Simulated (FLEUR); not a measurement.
# FePt: fixed-moment calculation

Tetraferroplatinum (FePt) (space group P4/mmm, No. 123), a = 2.724 Å and c = 3.720 Å. The total spin moment was held at a series of values (the cell holds 2 atoms), computed with LDA in FLEUR (10 × 10 × 10 k-points). Energies count from the state without a moment.

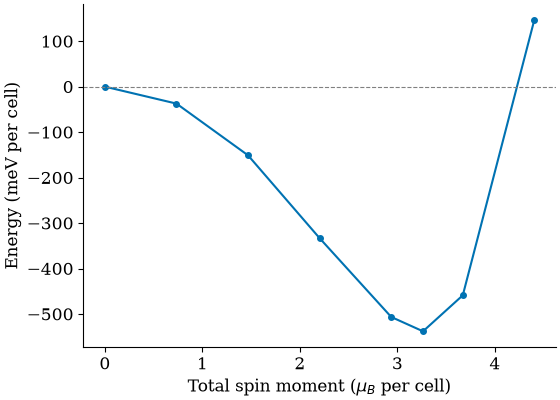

The curve falls from the start: without spin the crystal is unstable towards a moment, as by Stoner's criterion. A run with a free moment settles at 3.26 μB per cell. The lowest point of the curve is 538 meV below the state without spin. The real crystal is a ferromagnet.

Wall times in the study that this comes from, which may hold more runs than are used here (FLEUR, SCF, FePt, 2 atoms, k-mesh 10×10×10), all on 4 MPI ranks of Arm Neoverse V1, shared host:

| level | runs | wall time |
| --- | --- | --- |
| LDA, LAPW, spin-polarised | 7 | 21 to 33 s each |
| LDA, LAPW | 1 | 13 s |
